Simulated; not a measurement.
**CHClGe (singlet): one geometry, many settings at distance Ge2–Cl3 = 2.389 Å**

Aim: run CHClGe (singlet) at one geometry under a spread of methods and options, and see what each costs and gives.

Program: an electronic-structure code, Gaussian basis. Level of theory: the settings change from run to run. These are calculated values, not measurements.

32 further runs of the same task are left out: 30 that didn't finish, 2 set aside as unsound or not needed.

### Step 1. The geometry

The geometry derives from a PBE0/def2-TZVP stationary point (not a proven minimum). One bond is set to the value named and the two fragments are kept rigid. No spin-orbit coupling is included. The filled d shell of Ge may be among the frozen orbitals whatever the setting's name suggests; the logs give the count.

4 atoms, charge 0, spin multiplicity 1.

Atoms are counted from 1 here; the program's logs count them from 0.

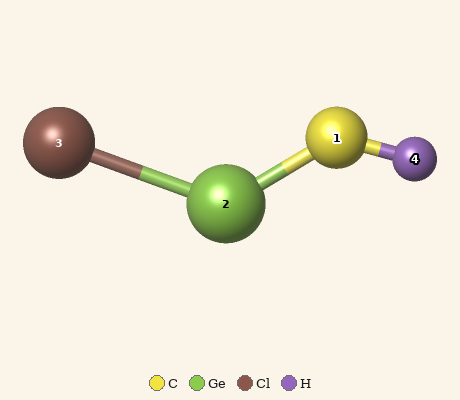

The geometry (carbon yellow, germanium green, chlorine brown, hydrogen purple); atoms are numbered from 1 in the order of the file.

### Step 2. CCSD on UHF/def2-SVP

in.yaml

```yaml
crystal:
  periodic: [false, false, false]
  atoms:
    - {symbol: C, position_ang: [0.000000, -0.773181, 1.903514]}
    - {symbol: Ge, position_ang: [0.000000, 0.277718, 0.521847]}
    - {symbol: Cl, position_ang: [0.000000, -0.289939, -1.798732]}
    - {symbol: H, position_ang: [0.000000, -0.603021, 2.977330]}
basis:
  gaussian: {orbitals: def2-SVP}
magnetization: {spin_polarized: true, initial_magnetization: 0}
correlation: {method: ccsd, electrons: outside_noble_gas}
```

On the command line:

```console
$ dft run in.yaml --threads 1 --pin off --events-out ev --progress --plain --max-ram 2393MiB
```

Standard output:

```text
Functional definition: HF
  name "HF"
  cite "Fock, Z. Phys. 61, 126 (1930) doi:10.1007/BF01340294"
  parent pbe
  exchange = exact_x
  correlation = 0
671 factors; integrals over basis functions are off by at most 1.1e-3 eV
mean field evaluation 1: about -70005.1522 eV, gradient 1.8e1 eV
mean field evaluation 2: about -70005.1712 eV, gradient 1.8e1 eV
mean field evaluation 4: about -70007.6738 eV, gradient 2.3e0 eV
mean field evaluation 8: about -70007.8169 eV, gradient 4.6e-1 eV
mean field evaluation 16: about -70007.8324 eV, gradient 1.3e-6 eV
mean field evaluation 32: about -70008.7992 eV, gradient 1.1e-3 eV
mean field evaluation 64: about -70007.8322 eV, gradient 5.3e-2 eV
mean field evaluation 96: about -70008.5872 eV, gradient 1.8e-1 eV
mean field evaluation 128: about -70006.3178 eV, gradient 6.6e0 eV
mean field evaluation 160: about -70007.5622 eV, gradient 2.4e0 eV
mean field evaluation 192: about -70008.5647 eV, gradient 7.4e-1 eV
mean field evaluation 224: about -70008.5912 eV, gradient 1.0e-1 eV
mean field evaluation 256: about -70008.7992 eV, gradient 1.2e-2 eV
mean field evaluation 288: about -70008.1171 eV, gradient 7.3e-4 eV
mean field evaluation 320: about -70005.7098 eV, gradient 1.2e-2 eV
mean field evaluation 352: about -70007.5702 eV, gradient 1.8e0 eV
mean field evaluation 384: about -70006.6996 eV, gradient 2.6e0 eV
mean field evaluation 416: about -70007.0298 eV, gradient 4.5e0 eV
mean field evaluation 448: about -70006.6987 eV, gradient 8.8e0 eV
mean field evaluation 480: about -70005.3278 eV, gradient 3.2e-1 eV
mean field evaluation 512: about -70005.3175 eV, gradient 8.8e-1 eV
mean field evaluation 544: about -70007.9259 eV, gradient 2.4e0 eV
mean field evaluation 576: about -70001.4951 eV, gradient 1.9e1 eV
mean field -70008.79916741 eV, -2572.7759157338 hartree, gradient 1.1e-6 eV, S^2 1.333066; 13 other end points of the search recorded, 0 dependent functions left out
determinant -70008.79916741 eV, -2572.7759157338 hartree, with singles and doubles -70018.10097714 eV, -2573.1177509363 hartree
determinant -70008.59259695 eV, -2572.7683244095 hartree, with singles and doubles -70018.07188384 eV, -2573.1166817773 hartree
determinant -70008.11706584 eV, -2572.7508489637 hartree, with singles and doubles -70017.34323024 eV, -2573.0899042514 hartree
determinant -70007.83236607 eV, -2572.7403864401 hartree, with singles and doubles -70018.28565128 eV, -2573.1245375861 hartree
determinant -70005.81278576 eV, -2572.6661682326 hartree, with singles and doubles -70014.91075196 eV, -2573.0005123236 hartree
determinant -70005.70983768 eV, -2572.6623849603 hartree, with singles and doubles -70014.71141827 eV, -2572.9931869457 hartree
determinant -70008.79916741 eV, -2572.7759157338 hartree, with singles and doubles -70018.20642130 eV, -2573.1216259380 hartree
determinant -70008.59259695 eV, -2572.7683244095 hartree, with singles and doubles -70018.27868687 eV, -2573.1242816484 hartree
determinant -70007.83236607 eV, -2572.7403864401 hartree, with singles and doubles -70018.29171034 eV, -2573.1247602522 hartree
20 core orbitals not correlated: weight in the atoms' cores, before any rotation towards them, 0.998 or more for the frozen orbitals, at most 0.001 for the correlated occupied ones
reference -70007.83236607 eV, -2572.7403864401 hartree; 8, 8 occupied and 41, 41 virtual orbitals, 671 factors
second order -9.31013237 eV of doubles, -0.00000000 eV of singles
cycle   1  -10.45934935 eV  change   -5.1e-6 eV  update   4.1e-6
WARN: the results are in doubt because among natural orbitals full CI differs from the method by -0.137 eV
Total energy: -70018.29171543 eV, -2573.1247604393 hartree
In doubt: among natural orbitals full CI differs from the method by -0.137 eV
```

It took 41 s on 1 thread of Intel Xeon Platinum 8488C, shared host.

From the report: ⟨S²⟩ of the determinant 0.000 (pure singlet: 0.00); correlation -10.4593 eV; T1 0.057; largest double amplitude 0.17. The program marks this result as in doubt; its last lines say why.

### Step 3. BCCD(T) on UHF/cc-pVDZ

Edit in.yaml of step 2 so:

```diff
@@ -8,4 +8,5 @@
 basis:
-  gaussian: {orbitals: def2-SVP}
+  gaussian: {orbitals: cc-pVDZ}
 magnetization: {spin_polarized: true, initial_magnetization: 0}
-correlation: {method: ccsd, electrons: outside_noble_gas}
+correlation: {method: bccd_t, electrons: outside_noble_gas}
+output: {forces: true}
```

Same command.

Standard output:

```text
Functional definition: HF
  name "HF"
  cite "Fock, Z. Phys. 61, 126 (1930) doi:10.1007/BF01340294"
  parent pbe
  exchange = exact_x
  correlation = 0
700 factors; integrals over basis functions are off by at most 6.9e-4 eV
mean field evaluation 1: about -70016.7557 eV, gradient 1.7e1 eV
mean field evaluation 2: about -70016.7611 eV, gradient 1.7e1 eV
mean field evaluation 4: about -70019.0465 eV, gradient 2.2e0 eV
mean field evaluation 8: about -70019.1946 eV, gradient 1.1e-1 eV
mean field evaluation 16: about -70019.3336 eV, gradient 1.1e0 eV
mean field evaluation 32: about -70018.2804 eV, gradient 1.3e1 eV
mean field evaluation 64: about -70019.3850 eV, gradient 2.5e0 eV
mean field evaluation 96: about -70019.8871 eV, gradient 1.4e0 eV
mean field evaluation 128: about -70014.0963 eV, gradient 1.1e1 eV
mean field evaluation 160: about -70020.1030 eV, gradient 6.5e-2 eV
mean field evaluation 192: about -70019.9390 eV, gradient 6.9e-1 eV
mean field evaluation 224: about -70019.9631 eV, gradient 2.0e-2 eV
mean field evaluation 256: about -70019.7382 eV, gradient 3.1e0 eV
mean field evaluation 288: about -70017.1734 eV, gradient 1.7e0 eV
mean field evaluation 320: about -70017.9126 eV, gradient 2.0e0 eV
mean field evaluation 352: about -70017.4389 eV, gradient 8.6e0 eV
mean field evaluation 384: about -70016.2341 eV, gradient 6.6e0 eV
mean field evaluation 416: about -70018.0115 eV, gradient 8.6e0 eV
mean field evaluation 448: about -70016.9854 eV, gradient 8.3e-4 eV
mean field evaluation 480: about -70016.6692 eV, gradient 3.8e-1 eV
mean field evaluation 512: about -70016.6612 eV, gradient 1.9e-1 eV
mean field evaluation 544: about -70019.4983 eV, gradient 1.1e-3 eV
mean field evaluation 576: about -70015.9870 eV, gradient 1.4e-1 eV
mean field evaluation 608: about -70014.9023 eV, gradient 6.6e-1 eV
mean field evaluation 640: about -70019.4983 eV, gradient 6.8e-3 eV
mean field evaluation 672: about -70019.4842 eV, gradient 3.0e0 eV
mean field -70020.10506236 eV, -2573.1913997100 hartree, gradient 4.1e-6 eV, S^2 1.318032; 16 other end points of the search recorded, 0 dependent functions left out
determinant -70020.10506236 eV, -2573.1913997100 hartree, with singles and doubles -70029.50046402 eV, -2573.5366743523 hartree
determinant -70019.96321643 eV, -2573.1861869683 hartree, with singles and doubles -70029.48034349 eV, -2573.5359349364 hartree
determinant -70019.49831045 eV, -2573.1691019885 hartree, with singles and doubles -70028.77424933 eV, -2573.5099864550 hartree
determinant -70019.19527792 eV, -2573.1579657483 hartree, with singles and doubles -70029.69084218 eV, -2573.5436706207 hartree
determinant -70017.10231728 eV, -2573.0810508635 hartree, with singles and doubles -70026.21701116 eV, -2573.4160096854 hartree
determinant -70017.02484763 eV, -2573.0782039064 hartree, with singles and doubles -70026.40024003 eV, -2573.4227432221 hartree
determinant -70017.00541673 eV, -2573.0774898340 hartree, with singles and doubles -70026.04417417 eV, -2573.4096580432 hartree
determinant -70016.98543410 eV, -2573.0767554860 hartree, with singles and doubles -70026.46857041 eV, -2573.4252543175 hartree
determinant -70020.10506236 eV, -2573.1913997100 hartree, with singles and doubles -70029.60579501 eV, -2573.5405451949 hartree
determinant -70019.96321643 eV, -2573.1861869683 hartree, with singles and doubles -70029.67969786 eV, -2573.5432610744 hartree
determinant -70019.19527792 eV, -2573.1579657483 hartree, with singles and doubles -70029.69593722 eV, -2573.5438578601 hartree
20 core orbitals not correlated: weight in the atoms' cores, before any rotation towards them, 0.998 or more for the frozen orbitals, at most 0.001 for the correlated occupied ones
reference -70019.19527792 eV, -2573.1579657483 hartree; 8, 8 occupied and 36, 36 virtual orbitals, 700 factors
second order -9.36274907 eV of doubles, -0.00000000 eV of singles
cycle   1  -10.34974322 eV  change    1.5e-1 eV  update   5.6e-2
cycle   2  -10.42759540 eV  change   -7.8e-2 eV  update   2.3e-2
cycle   3  -10.43696980 eV  change   -9.4e-3 eV  update   7.1e-3
cycle   4  -10.42866249 eV  change    8.3e-3 eV  update   3.0e-3
cycle   5  -10.42954864 eV  change   -8.9e-4 eV  update   1.6e-3
cycle   6  -10.43023590 eV  change   -6.9e-4 eV  update   8.2e-4
cycle   7  -10.43048505 eV  change   -2.5e-4 eV  update   3.4e-4
cycle   8  -10.43030145 eV  change    1.8e-4 eV  update   1.6e-4
cycle   9  -10.43022651 eV  change    7.5e-5 eV  update   7.1e-5
cycle  10  -10.43019798 eV  change    2.9e-5 eV  update   3.9e-5
cycle  11  -10.43016889 eV  change    2.9e-5 eV  update   2.1e-5
cycle  12  -10.43017620 eV  change   -7.3e-6 eV  update   9.4e-6
cycle  13  -10.43017498 eV  change    1.2e-6 eV  update   3.4e-6
cycle  14  -10.43017628 eV  change   -1.3e-6 eV  update   1.4e-6
perturbative correction -0.61409186 eV, -0.0225674597 hartree
the calculation of the forces begins
Total energy: -70030.23954605 eV, -2573.5638351162 hartree
Atom 0 at     0.000000    -0.773181     1.903514 Å, force     0.000000    -0.970811     0.409811 eV/Å
Atom 1 at     0.000000     0.277718     0.521847 Å, force    -0.000000     0.361184    -3.124289 eV/Å
Atom 2 at     0.000000    -0.289939    -1.798732 Å, force     0.000000     0.481733     2.159879 eV/Å
Atom 3 at     0.000000    -0.603021     2.977330 Å, force    -0.000000     0.127893     0.554599 eV/Å
Dipole moment:    -0.000000     0.222789     0.378969 e Å
```

Run time: 61 s. Hardware: 1 thread of Intel Xeon Platinum 8488C, shared host; peak memory 0.33 GiB.

From the report: ⟨S²⟩ of the determinant 0.000 (pure singlet: 0.00); correlation -11.0443 eV; largest double amplitude 0.17.

(Part 1 of 2 ends here.)
